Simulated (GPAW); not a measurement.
CaS (Oldhamite), treated twice.

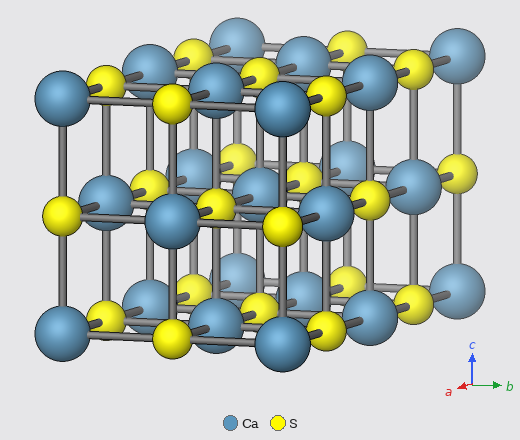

The structure (calcium blue, sulfur yellow). 2×1×1 conventional cells are drawn. Some periodic images of atoms are drawn too.

The database entry behind the starting cell differs from later determinations by our own check (0.1 to 0.3 % short, probably kX units), so it need not match the best structure at ambient conditions.

```xyz
2
Lattice="0.0000 2.8430 2.8430 2.8430 0.0000 2.8430 2.8430 2.8430 0.0000" Properties=species:S:1:pos:R:3 pbc="T T T"
Ca    0.0000    0.0000    0.0000
S     2.8430    2.8430    2.8430
```

The cell and positions come from the Crystallography Open Database and are kept as given unless a step says otherwise.

The first (GPAW, G0W0 on LDA, PAW, 4×4×4 mesh, 191 bands, screening to 150 eV, Godby-Needs plasmon pole) moved the gap on the mesh from 2.16 eV to 4.17 eV.

**Question.** What gap does the second give (GPAW, G0W0 on LDA, PAW, 4×4×4 mesh, 191 bands, screening to 150 eV, full frequency, Hilbert transform)?

4.22 eV, that is +0.06 eV from the first. These two treatments agree here; that need not hold for other pole counts or grids.

These stock PAW sets were not made for GW.

In the G0W0 run levels were corrected at 2 k points alone, so a gap called «on the mesh» is the least over those, and an edge elsewhere would be missed.

Wall times in the study that this comes from, which may hold more runs than are used here (GPAW, LDA, CaS, 2 atoms, cutoff 450 eV), all on 4 MPI ranks of Arm Neoverse V2, shared host:

| run | k-mesh | bands | screening cutoff | frequencies | wall time |
| --- | --- | --- | --- | --- | --- |
| SCF | 8×8×8 | – | – | – | 3.8 s |
| states at fixed density | 4×4×4 | 422 | – | – | 5.2 s |
| G0W0 | 4×4×4 | 191 | 150 eV | plasmon pole | 34 s |
| G0W0 | 4×4×4 | 191 | 150 eV | full frequency | 80 s |

Each time is that of one step. Some steps read the files of earlier runs, which need not all be listed here.

[Paths, hosts, dates, memory and timing lines, banners, echoed tables and standing remarks are left out of the program output.]

[Logs are printed without paths, hosts, clocks, repeated set-up lines and the standing remarks that a program may print on its own settings, such as how far it seeks lower states.]

[Runs of the session that timed out or met a known fault of the program may be left out.]

[Hosts, paths, dates, database ids (printed as entryN), source tags and the programs' standing remarks are cut or masked in the printed files.]
